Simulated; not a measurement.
# Kr⁺ in [Ar] 3d10 4s2 4p5: an all-electron calculation

Aim: the levels, the sizes of the orbitals and the parts of the energy of the krypton ion Kr+.

Program: a radial shooting solver on a logarithmic mesh, Libxc functionals. Level of theory: scalar-relativistic Kohn-Sham, PBE, spin-polarised, spherical densities, finite nucleus; open shells are filled with parallel spins first. These are calculated values, not measurements, unless marked.

**The experiment to reproduce.**

NIST reports: ionisation energy of Kr⁺ 24.3598 eV.

The results are compared with them further down.

## (1) The atom as given

```
element            : krypton (Z = 36)
charge             : +1
electrons          : 35
configuration      : [Ar] 3d10 4s2 4p5
nuclear rms radius : 4.1884 fm
```

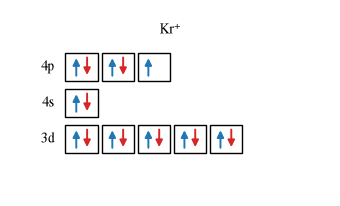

Occupation of the outer shells (arrows by Hund's rule).

In the logs a row gives level, spin channel, occupation and eigenvalue; Etot, Ekin, Encl (electron-nucleus), Eh (Hartree) and Exc are energies, all in hartree; err is the last residual, it the number of iterations.

## (2) Self-consistent calculation

Input:

```text
Z 36
configuration [Ar] 3d10 4s2 4p5 5s0 4d0
relativity scalar-relativistic
functional pbe,pbe
spin polarised
nucleus finite rms 4.1884 fm
c 137.035999084
```

Started as:

```console
> python run_ks.py task.json out
```

All runs below come from this command, one after another.

Standard output:

```text
1s      1   1.0000        -520.75484334
2s      1   1.0000         -68.95758970
2p      1   3.0000         -61.02162124
3s      1   1.0000         -10.13918288
3p      1   3.0000          -7.61191289
3d      1   5.0000          -3.43021075
4s      1   1.0000          -1.26410496
4p      1   3.0000          -0.73327810
5s      1   0.0000          -0.21755397
4d      1   0.0000          -0.14208849
1s      2   1.0000        -520.75202479
2s      2   1.0000         -68.95601778
2p      2   3.0000         -61.01893395
3s      2   1.0000         -10.13565739
3p      2   3.0000          -7.60795556
3d      2   5.0000          -3.42537408
4s      2   1.0000          -1.23110512
4p      2   2.0000          -0.70117874
5s      2   0.0000          -0.20988023
4d      2   0.0000          -0.12806398
Etot -2789.7243553267735
Ekin 2853.5314525713193
Encl -6714.025211747496
Eh 1166.887013385182
Exc -96.11760953577928
err 7.053249121769457e-09
it 15
```

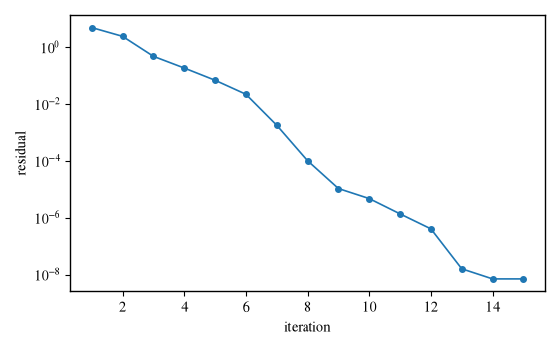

Residual of the self-consistent cycle.

## (3) Orbitals and density

Radial moments (bohr):

```
  level  occupation  energy (eV)      <r>  outermost maximum (interpolated)  90 % within  nodes
  1s up           1     -14170.5  0.04149                            0.0271       0.0742      0
1s down           1     -14170.4  0.04149                            0.0271       0.0742      0
  2s up           1      -1876.4   0.1835                             0.154        0.284      1
2s down           1      -1876.4   0.1835                             0.154        0.284      1
  2p up           3      -1660.5   0.1601                             0.123        0.261      0
2p down           3      -1660.4   0.1601                             0.123        0.261      0
  3s up           1      -275.90   0.5303                             0.467        0.788      2
3s down           1      -275.81   0.5302                             0.467        0.788      2
  3p up           3      -207.13   0.5405                             0.463        0.824      1
3p down           3      -207.02   0.5404                             0.463        0.824      1
  3d up           5      -93.341   0.5557                             0.411        0.910      0
3d down           5      -93.209   0.5551                             0.411        0.909      0
  4s up           1      -34.398    1.537                              1.33         2.27      3
4s down           1      -33.500    1.538                              1.33         2.27      3
  4p up           3      -19.954    1.823                              1.52         2.75      2
4p down           2      -19.080    1.835                              1.52         2.78      2
```

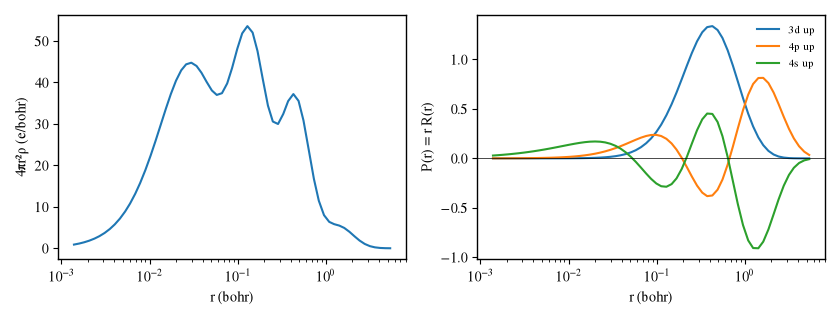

Left: shells in the radial density. Right: radial functions of the outer levels.

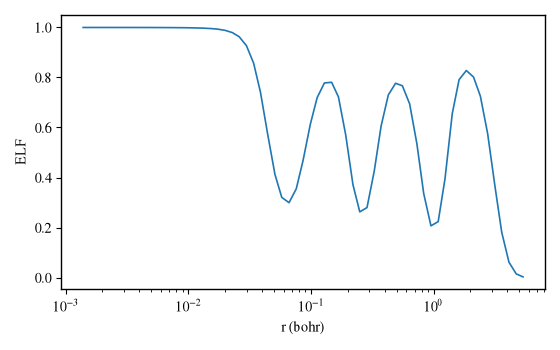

Electron localisation function against radius.

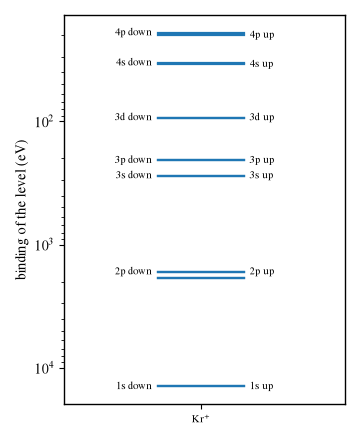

Level scheme on a logarithmic scale; filled levels blue, empty ones red.

Slater integrals of the outer shells (eV):

```
integral  shells   value
      F0  4p, 4p  13.486
      F2  4p, 4p   7.043
      F0  4p, 4s  14.553
      G1  4p, 4s   9.658
      F0  4p, 3d  17.621
      F2  4p, 3d   3.610
      G1  4p, 3d   1.186
      G3  4p, 3d   1.099
      F0  4s, 4s  15.949
      F0  4s, 3d  20.379
```

X-ray form factor f at sin θ/λ (1/Å): 0.05: 34.43, 0.15: 30.81, 0.25: 26.42, 0.4: 21.39, 0.6: 16.55, 1: 9.76, 1.5: 6.38.

## (4) Results

```
                        quantity                     value
                    total energy       -2789.72436 hartree
exchange-correlation share of it                    3.45 %
                            −T/E                    1.0229
          highest occupied level       4p down, -19.080 eV
    most extended occupied level  4p down, <r> = 1.83 bohr
 radius at density 0.001 e/bohr³                 3.73 bohr
    maxima of the radial density                         3
         ionisation energy, NIST          24.360 (exp.) eV
```

**Reading.** The radial density shows 3 maxima for 4 occupied principal shells; where shells overlap, one shows as a shoulder or not at all. −T/E is 1.023: with relativity the kinetic term as defined here no longer equals −E. Minus the highest eigenvalue, 19.080 eV, is 78 % of the tabulated ionisation energy (24.360 eV); the potential of a semilocal functional falls off too fast, so its top eigenvalue is too shallow. Open shells are spherical and high-spin; term and fine-structure splittings are not resolved.

Run time: the run behind this needed 0.23 s of wall time on one thread (processor not recorded).
